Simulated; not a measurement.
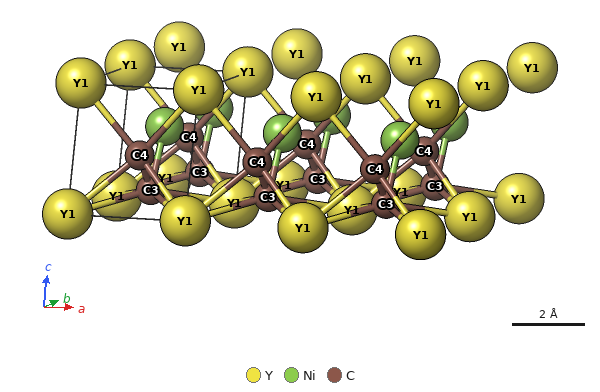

*The starting structure (ball-and-stick view of the cell of the calculation, repeated 3 × 2 × 1, seen slightly off an axis; atoms are numbered from 1 in the order of the input).*

YNiC2: geometry relaxation (part 1 of 2)

System: YNiC2 (4 atoms in the cell).
Method: DFT LDA, scalar-relativistic, plane waves, PAW, no spin polarisation.

The structure derives from a Materials Project entry. Figures and captions count atoms from 1; the log counts them from 0 in places.

## Input
```yaml
crystal:
  lattice:
    - [3.5266128232, 0.0, 0.0]
    - [0.0, 2.2236144127, 2.9371283788]
    - [0.0, -2.2236144127, 2.9371283788]
  atoms:
    - { symbol: "Y", position: [0.0, 0.0033445887, 0.0033445887] }
    - { symbol: Ni, position: [0.5, 0.6137462407, 0.6137462407] }
    - { symbol: C, position: [0.5, 0.4563042144, 0.1496049561] }
    - { symbol: C, position: [0.5, 0.1496049561, 0.4563042144] }
basis:
  ecutwfc: 420
kpoints:
  mp_grid: { grid: [12, 12, 12] }
hamiltonian:
  xc: lda
scf:
  occupations: { method: fermi_dirac, width: 0.15 }
output:
  forces: true
  stress: true
  eigenvalues: true
  write_density: true
  write_potential: true
  elf: true
  volumetric_format: npy
relax:
  adjacent_minimum: "off"
  f_tol: 0.001
  max_steps: 60
  cell: { stress_tol: 0.01 }
```

Hardware: 2 threads of Intel Xeon @ 2.70GHz, 189 GiB of memory available, shared host.

Command:
```bash
dft run input.yaml --threads 2 --pin off --max-ram 5120MiB --backend cpu --events-out ev --progress --plain --runs-dir out
```

## What the program printed
```
band count auto-derived: 24 (N_el = 37.0; filled up to band 19; 23 by the electrons, moments and atoms)
Engine: dft, x86_64-unknown-linux-gnu
Pseudopotentials: kind: paw
Pseudopotential: Y, paw, valence charge 11, recommended cutoff 420 eV (normal), Y.paw
Pseudopotential: Ni, paw, valence charge 18, recommended cutoff 420 eV (normal), Ni.paw
Pseudopotential: C, paw, valence charge 4, recommended cutoff 420 eV (normal), C.paw
Functional definition: SPW92
  exchange = slater_x
  correlation = pw_c
Crystal: 4 atoms, lattice volume = 46.065 Å³
Basis set: ecut = 420 eV, 913 PW (Γ)
Bands: 24, of which v1, the nominal top of the filled ones, is band 19 counted from 1 (18 counted from 0)
Symmetry: 4 space group operations
Space group: Amm2 (ITA 38), of the structure as read, at distance tolerance 3.6e-5 Å
k-points: 301 of 1728 (time reversal used)
Non-local potential: Y, projectors of the file, l = 0: 3, l = 1: 2, l = 2: 2, l = 3: 1
Non-local potential: Ni, projectors of the file, l = 0: 3, l = 1: 2, l = 2: 3, l = 3: 1
Non-local potential: C, projectors of the file, l = 0: 2, l = 1: 2, l = 2: 1
PAW form: soft (Blöchl's): semilocal exchange-correlation on the pseudo side does not see the compensation charge
PAW frozen core: Y, regenerated for the run's functional, and the local potential with it (the file was generated under x = pbe(κ = 0.804, μ = 0.2195149727645171), c = pbe(β = 0.06672455060314922))
PAW frozen core: Ni, regenerated for the run's functional, and the local potential with it (the file was generated under x = pbe(κ = 0.804, μ = 0.2195149727645171), c = pbe(β = 0.06672455060314922))
PAW frozen core: C, regenerated for the run's functional, and the local potential with it (the file was generated under x = pbe(κ = 0.804, μ = 0.2195149727645171), c = pbe(β = 0.06672455060314922))
PAW one-centre angular grid: Y, 590 points (default); XC on 64 Gauss nodes
PAW one-centre angular grid: Ni, 590 points (default); XC on 64 Gauss nodes
PAW one-centre angular grid: C, 110 points (default); XC on 64 Gauss nodes
Initial density: superposition of atomic densities (neutral atoms: chi_scale 0, normalization atom), corrected by the library's trained network
Initial wavefunctions: pseudopotential atomic-orbital guess
Functional: x = slater, c = lda
SCF iter   1: F=—  HF=-10006.707772 eV  |F-HF|=—  |Δ(HF+E_count)|=         —  Δρ=1.20e-2  dr2=4.40e-2  ethr=1.77e-3  ⟨swp⟩=5.2  Hψ=28029  notcnv=0
preconditioner: auto → Kerker (q_TF=auto, 2.630 Å⁻¹)  [metal: Δε(μ)=0.018 eV  Ē_g=12.464 eV  σ=0.150 eV  W_gap=0.03  n_scr=16 (ndim 8)  ℏωp=28.4 eV  f_vac=0.000  D(μ)=1.19/eV (n_scr^D=8)]
SCF iter   2: F=—  HF=-10006.700234 eV  |F-HF|=—  |Δ(HF+E_count)|=   7.54e-3  Δρ=4.79e-3  dr2=1.02e-2  ethr=1.19e-4  ⟨swp⟩=1.9  Hψ=11540  notcnv=0
SCF iter   3: F=—  HF=-10006.697815 eV  |F-HF|=—  |Δ(HF+E_count)|=   2.42e-3  Δρ=1.78e-3  dr2=1.51e-3  ethr=2.76e-5  ⟨swp⟩=2.3  Hψ=9273  notcnv=0
SCF iter   4: F=—  HF=-10006.697448 eV  |F-HF|=—  |Δ(HF+E_count)|=   3.67e-4  Δρ=3.75e-4  dr2=7.04e-5  ethr=4.07e-6  ⟨swp⟩=2.3  Hψ=10188  notcnv=0
SCF iter   5: F=—  HF=-10006.697427 eV  |F-HF|=—  |Δ(HF+E_count)|=   2.06e-5  Δρ=9.56e-5  dr2=5.15e-6  ethr=1.90e-7  ⟨swp⟩=2.2  Hψ=10403  notcnv=0
SCF iter   6: F=—  HF=-10006.697427 eV  |F-HF|=—  |Δ(HF+E_count)|=   6.94e-7  Δρ=3.47e-5  dr2=7.21e-7  ethr=1.39e-8  ⟨swp⟩=1.4  Hψ=8314  notcnv=0
SCF iter   7: F=-10006.697427 eV  HF=-10006.697427 eV  |F-HF|=1.25e-8  |Δ(HF+E_count)|=   1.25e-7  Δρ=6.78e-6  dr2=2.50e-8  ethr=2.70e-10  ⟨swp⟩=7.0  Hψ=49583  notcnv=0
SCF 1 converged in 7 iterations: F = -10006.697427 eV  dr2 = 2.50e-8
  greatest PAW one-centre occupation: 1.002 electrons in one spin orbital (limit 2), on the Ni atom at site 1 (counted from 0), in its partial waves of l = 1
relax step   1: F+E_penalty+E_count = -10006.69742661 eV  Δ(F+E_penalty+E_count) = +0.000e0 eV  max|allowed force component| = 3.699e-2 eV/Å  Δτ_max = 0.0000 Å  P = +0.112 GPa  Ω = 46.065 Å³  (7 SCF iters, dr2 threshold 1.00e-7 eV, accepted)
Crystal: 4 atoms, lattice volume = 46.090 Å³
Initial density: handed on by an earlier stage of this run
Initial wavefunctions: those handed on with the density
iter 1 solved again at ethr=4.75e-7 eV; its pass at ethr=3.10e-3 eV (dr2=1.76e-4 eV) is discarded
SCF iter   1: F=—  HF=-10006.697580 eV  |F-HF|=—  |Δ(HF+E_count)|=         —  Δρ=5.93e-4  dr2=1.70e-4  ethr=4.75e-7  ⟨swp⟩=2.3  Hψ=36354  notcnv=0
preconditioner: auto → Kerker (q_TF=auto, 2.630 Å⁻¹)  [metal: Δε(μ)=0.043 eV  Ē_g=12.481 eV  σ=0.150 eV  W_gap=0.07  n_scr=16 (ndim 8)  ℏωp=28.4 eV  f_vac=0.000  D(μ)=1.21/eV (n_scr^D=8)]
SCF iter   2: F=—  HF=-10006.697549 eV  |F-HF|=—  |Δ(HF+E_count)|=   3.05e-5  Δρ=2.91e-4  dr2=5.31e-5  ethr=4.58e-7  ⟨swp⟩=1.0  Hψ=7226  notcnv=0
SCF iter   3: F=—  HF=-10006.697531 eV  |F-HF|=—  |Δ(HF+E_count)|=   1.82e-5  Δρ=1.08e-4  dr2=6.00e-6  ethr=1.43e-7  ⟨swp⟩=2.1  Hψ=10091  notcnv=0
SCF iter   4: F=—  HF=-10006.697530 eV  |F-HF|=—  |Δ(HF+E_count)|=   1.29e-6  Δρ=3.05e-5  dr2=4.55e-7  ethr=1.62e-8  ⟨swp⟩=2.5  Hψ=10857  notcnv=0
iter 5 did not close the SCF: its close was put off for the readings that it lacked (scf_convergence_deferred on its scf_iter line)
SCF iter   5: F=-10006.697530 eV  HF=-10006.697530 eV  |F-HF|=1.38e-8  |Δ(HF+E_count)|=   1.44e-7  Δρ=7.53e-6  dr2=2.39e-8  ethr=1.23e-9  ⟨swp⟩=2.0  Hψ=10642  notcnv=0
SCF iter   6: F=-10006.697530 eV  HF=-10006.697530 eV  |F-HF|=9.90e-10  |Δ(HF+E_count)|=   3.93e-9  Δρ=2.01e-6  dr2=2.12e-9  ethr=6.46e-11  ⟨swp⟩=6.0  Hψ=44074  notcnv=0
SCF 2 converged in 6 iterations: F = -10006.697530 eV  dr2 = 2.12e-9
relax step   2: F+E_penalty+E_count = -10006.69752983 eV  Δ(F+E_penalty+E_count) = -1.032e-4 eV  max|allowed force component| = 1.195e-2 eV/Å  Δτ_max = 0.0044 Å  P = +0.012 GPa  Ω = 46.090 Å³  energy of the carried Pulay correction = -5.084e-5 eV  (6 SCF iters, dr2 threshold 2.73e-7 eV, accepted)
Crystal: 4 atoms, lattice volume = 46.083 Å³
iter 1 solved again at ethr=1.69e-8 eV; its pass at ethr=3.10e-3 eV (dr2=6.25e-6 eV) is discarded
SCF iter   1: F=—  HF=-10006.697576 eV  |F-HF|=—  |Δ(HF+E_count)|=         —  Δρ=1.45e-4  dr2=6.63e-6  ethr=1.69e-8  ⟨swp⟩=3.0  Hψ=39534  notcnv=0
preconditioner: auto → Kerker (q_TF=auto, 2.630 Å⁻¹)  [metal: Δε(μ)=0.045 eV  Ē_g=12.481 eV  σ=0.150 eV  W_gap=0.07  n_scr=16 (ndim 8)  ℏωp=28.4 eV  f_vac=0.000  D(μ)=1.21/eV (n_scr^D=8)]
SCF iter   2: F=—  HF=-10006.697575 eV  |F-HF|=—  |Δ(HF+E_count)|=   1.32e-6  Δρ=7.99e-5  dr2=2.63e-6  ethr=1.69e-8  ⟨swp⟩=1.1  Hψ=7299  notcnv=0
SCF iter   3: F=—  HF=-10006.697574 eV  |F-HF|=—  |Δ(HF+E_count)|=   9.37e-7  Δρ=1.43e-5  dr2=1.22e-7  ethr=7.12e-9  ⟨swp⟩=2.0  Hψ=10014  notcnv=0
iter 4 did not close the SCF: its close was put off for the readings that it lacked (scf_convergence_deferred on its scf_iter line)
SCF iter   4: F=-10006.697574 eV  HF=-10006.697574 eV  |F-HF|=2.50e-8  |Δ(HF+E_count)|=   3.72e-8  Δρ=9.53e-6  dr2=2.80e-8  ethr=3.30e-10  ⟨swp⟩=2.0  Hψ=10280  notcnv=0
iter 5 did not close the SCF: its close was put off for the readings that it lacked (scf_convergence_deferred on its scf_iter line)
SCF iter   5: F=-10006.697574 eV  HF=-10006.697574 eV  |F-HF|=4.91e-10  |Δ(HF+E_count)|=   4.16e-9  Δρ=1.90e-6  dr2=1.12e-9  ethr=7.57e-11  ⟨swp⟩=2.1  Hψ=9807  notcnv=0
SCF iter   6: F=-10006.697574 eV  HF=-10006.697574 eV  |F-HF|=2.36e-11  |Δ(HF+E_count)|=  1.53e-10  Δρ=4.45e-7  dr2=9.07e-11  ethr=3.02e-12  ⟨swp⟩=5.2  Hψ=41717  notcnv=0
SCF 3 converged in 6 iterations: F = -10006.697574 eV  dr2 = 9.07e-11
relax step   3: F+E_penalty+E_count = -10006.69757410 eV  Δ(F+E_penalty+E_count) = -4.427e-5 eV  max|allowed force component| = 4.423e-3 eV/Å  Δτ_max = 0.0008 Å  P = +0.020 GPa  Ω = 46.083 Å³  energy of the carried Pulay correction = -3.670e-5 eV  (6 SCF iters, dr2 threshold 6.40e-8 eV, accepted)
iter 1 solved again at ethr=5.33e-9 eV; its pass at ethr=3.10e-3 eV (dr2=1.97e-6 eV) is discarded
SCF iter   1: F=—  HF=-10006.697561 eV  |F-HF|=—  |Δ(HF+E_count)|=         —  Δρ=7.14e-5  dr2=1.84e-6  ethr=5.33e-9  ⟨swp⟩=2.2  Hψ=37539  notcnv=0
preconditioner: auto → Kerker (q_TF=auto, 2.630 Å⁻¹)  [metal: Δε(μ)=0.045 eV  Ē_g=12.480 eV  σ=0.150 eV  W_gap=0.08  n_scr=16 (ndim 8)  ℏωp=28.4 eV  f_vac=0.000  D(μ)=1.21/eV (n_scr^D=8)]
SCF iter   2: F=—  HF=-10006.697561 eV  |F-HF|=—  |Δ(HF+E_count)|=   2.20e-7  Δρ=2.47e-5  dr2=3.00e-7  ethr=4.97e-9  ⟨swp⟩=1.0  Hψ=7231  notcnv=0
SCF iter   3: F=—  HF=-10006.697561 eV  |F-HF|=—  |Δ(HF+E_count)|=   8.54e-8  Δρ=1.17e-5  dr2=6.99e-8  ethr=8.10e-10  ⟨swp⟩=2.5  Hψ=10034  notcnv=0
SCF iter   4: F=—  HF=-10006.697561 eV  |F-HF|=—  |Δ(HF+E_count)|=   1.57e-8  Δρ=3.61e-6  dr2=5.99e-9  ethr=1.89e-10  ⟨swp⟩=2.1  Hψ=9769  notcnv=0
iter 5 did not close the SCF: its close was put off for the readings that it lacked (scf_convergence_deferred on its scf_iter line)
SCF iter   5: F=-10006.697561 eV  HF=-10006.697561 eV  |F-HF|=1.13e-10  |Δ(HF+E_count)|=   1.58e-9  Δρ=5.49e-7  dr2=1.71e-10  ethr=1.62e-11  ⟨swp⟩=2.1  Hψ=10149  notcnv=0
SCF iter   6: F=-10006.697561 eV  HF=-10006.697561 eV  |F-HF|=1.09e-11  |Δ(HF+E_count)|=  1.82e-12  Δρ=1.98e-7  dr2=2.75e-11  ethr=1.00e-12  ⟨swp⟩=5.1  Hψ=36464  notcnv=0
SCF 4 converged in 6 iterations: F = -10006.697561 eV  dr2 = 2.75e-11
relax step   4: F+E_penalty+E_count = -10006.69756110 eV  Δ(F+E_penalty+E_count) = +1.301e-5 eV  max|allowed force component| = 1.295e-3 eV/Å  Δτ_max = 0.0002 Å  P = -0.008 GPa  Ω = 46.090 Å³  energy of the carried Pulay correction = -5.102e-5 eV  (6 SCF iters, dr2 threshold 4.12e-9 eV, accepted)
Crystal: 4 atoms, lattice volume = 46.087 Å³
iter 1 solved again at ethr=6.09e-10 eV; its pass at ethr=3.10e-3 eV (dr2=2.25e-7 eV) is discarded
SCF iter   1: F=—  HF=-10006.697567 eV  |F-HF|=—  |Δ(HF+E_count)|=         —  Δρ=2.27e-5  dr2=2.25e-7  ethr=6.09e-10  ⟨swp⟩=2.1  Hψ=37484  notcnv=0
SCF iter   2: F=—  HF=-10006.697567 eV  |F-HF|=—  |Δ(HF+E_count)|=   5.00e-8  Δρ=1.20e-5  dr2=6.35e-8  ethr=6.09e-10  ⟨swp⟩=1.0  Hψ=7234  notcnv=0
SCF iter   3: F=—  HF=-10006.697567 eV  |F-HF|=—  |Δ(HF+E_count)|=   2.38e-8  Δρ=1.35e-6  dr2=1.23e-9  ethr=1.72e-10  ⟨swp⟩=2.0  Hψ=10062  notcnv=0
iter 4 did not close the SCF: its close was put off for the readings that it lacked (scf_convergence_deferred on its scf_iter line)
SCF iter   4: F=-10006.697567 eV  HF=-10006.697567 eV  |F-HF|=8.19e-11  |Δ(HF+E_count)|=  3.97e-10  Δρ=5.79e-7  dr2=1.38e-10  ethr=3.31e-12  ⟨swp⟩=2.0  Hψ=10408  notcnv=0
iter 5 did not close the SCF: its close was put off for the readings that it lacked (scf_convergence_deferred on its scf_iter line)
SCF iter   5: F=-10006.697567 eV  HF=-10006.697567 eV  |F-HF|=6.00e-11  |Δ(HF+E_count)|=  2.73e-11  Δρ=3.91e-7  dr2=5.93e-11  ethr=1.00e-12  ⟨swp⟩=2.3  Hψ=8788  notcnv=0
SCF iter   6: F=-10006.697567 eV  HF=-10006.697567 eV  |F-HF|=3.64e-12  |Δ(HF+E_count)|=  7.28e-12  Δρ=6.95e-8  dr2=3.40e-12  ethr=1.00e-12  ⟨swp⟩=5.0  Hψ=34715  notcnv=0
SCF 5 converged in 6 iterations: F = -10006.697567 eV  dr2 = 3.40e-12
relax step   5: F+E_penalty+E_count = -10006.69756690 eV  Δ(F+E_penalty+E_count) = -5.804e-6 eV  max|allowed force component| = 2.857e-3 eV/Å  Δτ_max = 0.0001 Å  P = +0.006 GPa  Ω = 46.087 Å³  energy of the carried Pulay correction = -4.526e-5 eV  (6 SCF iters, dr2 threshold 2.85e-10 eV, accepted)
Crystal: 4 atoms, lattice volume = 46.088 Å³
iter 1 solved again at ethr=1.71e-10 eV; its pass at ethr=3.10e-3 eV (dr2=6.32e-8 eV) is discarded
SCF iter   1: F=—  HF=-10006.697566 eV  |F-HF|=—  |Δ(HF+E_count)|=         —  Δρ=1.28e-5  dr2=6.58e-8  ethr=1.71e-10  ⟨swp⟩=2.1  Hψ=34821  notcnv=0
SCF iter   2: F=—  HF=-10006.697566 eV  |F-HF|=—  |Δ(HF+E_count)|=   1.63e-8  Δρ=7.06e-6  dr2=1.99e-8  ethr=1.71e-10  ⟨swp⟩=1.2  Hψ=7369  notcnv=0
SCF iter   3: F=—  HF=-10006.697566 eV  |F-HF|=—  |Δ(HF+E_count)|=   7.55e-9  Δρ=1.53e-6  dr2=8.25e-10  ethr=5.39e-11  ⟨swp⟩=2.0  Hψ=10197  notcnv=0
iter 4 did not close the SCF: its close was put off for the readings that it lacked (scf_convergence_deferred on its scf_iter line)
SCF iter   4: F=-10006.697566 eV  HF=-10006.697566 eV  |F-HF|=2.55e-11  |Δ(HF+E_count)|=  1.64e-10  Δρ=4.08e-7  dr2=7.95e-11  ethr=2.23e-12  ⟨swp⟩=2.2  Hψ=9846  notcnv=0
iter 5 did not close the SCF: its close was put off for the readings that it lacked (scf_convergence_deferred on its scf_iter line)
SCF iter   5: F=-10006.697566 eV  HF=-10006.697566 eV  |F-HF|=3.64e-12  |Δ(HF+E_count)|=  1.46e-11  Δρ=9.68e-8  dr2=6.87e-12  ethr=1.00e-12  ⟨swp⟩=1.0  Hψ=7224  notcnv=0
SCF iter   6: F=-10006.697566 eV  HF=-10006.697566 eV  |F-HF|=0.00e0  |Δ(HF+E_count)|=  3.64e-12  Δρ=5.58e-8  dr2=1.58e-12  ethr=1.00e-12  ⟨swp⟩=4.1  Hψ=30634  notcnv=0
SCF 6 converged in 6 iterations: F = -10006.697566 eV  dr2 = 1.58e-12
relax step   6: F+E_penalty+E_count = -10006.69756562 eV  Δ(F+E_penalty+E_count) = +1.285e-6 eV  max|allowed force component| = 3.337e-4 eV/Å  Δτ_max = 0.0000 Å  P = -0.000 GPa  Ω = 46.088 Å³  energy of the carried Pulay correction = -4.666e-5 eV  (6 SCF iters, accepted)
Initial wavefunctions: pseudopotential atomic-orbital guess (no wavefunctions were taken with the density)
iter 1 solved again at ethr=6.45e-8 eV; its pass at ethr=3.10e-3 eV (dr2=2.38e-5 eV) is discarded
SCF iter   1: F=—  HF=-10006.697617 eV  |F-HF|=—  |Δ(HF+E_count)|=         —  Δρ=5.17e-5  dr2=2.76e-8  ethr=6.45e-8  ⟨swp⟩=4.0  Hψ=50686  notcnv=0
SCF iter   2: F=—  HF=-10006.697616 eV  |F-HF|=—  |Δ(HF+E_count)|=   5.52e-7  Δρ=2.63e-5  dr2=8.04e-9  ethr=7.46e-11  ⟨swp⟩=2.3  Hψ=12202  notcnv=0
SCF iter   3: F=—  HF=-10006.697617 eV  |F-HF|=—  |Δ(HF+E_count)|=   1.81e-7  Δρ=3.12e-6  dr2=1.67e-9  ethr=2.17e-11  ⟨swp⟩=2.1  Hψ=8255  notcnv=0
SCF iter   4: F=—  HF=-10006.697617 eV  |F-HF|=—  |Δ(HF+E_count)|=  6.08e-10  Δρ=5.58e-7  dr2=6.94e-11  ethr=4.51e-12  ⟨swp⟩=2.0  Hψ=8439  notcnv=0
SCF iter   5: F=—  HF=-10006.697617 eV  |F-HF|=—  |Δ(HF+E_count)|=  1.09e-11  Δρ=1.12e-7  dr2=2.46e-12  ethr=1.00e-12  ⟨swp⟩=1.1  Hψ=7248  notcnv=0
iter 6 did not close the SCF: its close was put off for the readings that it lacked (scf_convergence_deferred on its scf_iter line)
SCF iter   6: F=-10006.697617 eV  HF=-10006.697617 eV  |F-HF|=1.82e-12  |Δ(HF+E_count)|=    0.00e0  Δρ=3.68e-8  dr2=3.49e-13  ethr=1.00e-12  ⟨swp⟩=1.0  Hψ=7224  notcnv=0
iter 7 did not close the SCF: its close was put off for the readings that it lacked (scf_convergence_deferred on its scf_iter line)
SCF iter   7: F=-10006.697617 eV  HF=-10006.697617 eV  |F-HF|=1.82e-12  |Δ(HF+E_count)|=  1.82e-12  Δρ=7.02e-9  dr2=1.65e-14  ethr=1.00e-12  ⟨swp⟩=1.0  Hψ=7224  notcnv=0
iter 8 did not close the SCF: its close was put off for the readings that it lacked (scf_convergence_deferred on its scf_iter line)
SCF iter   8: F=-10006.697617 eV  HF=-10006.697617 eV  |F-HF|=0.00e0  |Δ(HF+E_count)|=  1.82e-12  Δρ=1.61e-9  dr2=1.24e-15  ethr=1.00e-12  ⟨swp⟩=1.0  Hψ=7224  notcnv=0
iter 9 did not close the SCF: its close was put off for the readings that it lacked (scf_convergence_deferred on its scf_iter line)
SCF iter   9: F=-10006.697617 eV  HF=-10006.697617 eV  |F-HF|=1.82e-12  |Δ(HF+E_count)|=  1.82e-12  Δρ=1.77e-9  dr2=8.63e-16  ethr=1.00e-12  ⟨swp⟩=1.0  Hψ=7224  notcnv=0
SCF iter  10: F=-10006.697617 eV  HF=-10006.697617 eV  |F-HF|=1.82e-12  |Δ(HF+E_count)|=    0.00e0  Δρ=2.80e-10  dr2=3.21e-17  ethr=1.00e-12  ⟨swp⟩=2.3  Hψ=20750  notcnv=0
SCF 7 converged in 10 iterations: F = -10006.697617 eV  dr2 = 3.21e-17
```

Time and hardware: the LDA cell relaxation behind this (4 atoms in its input) needed 2.8 min on 2 threads of Intel Xeon at 2.7 GHz. The machine was shared with other jobs. The program was a development build.
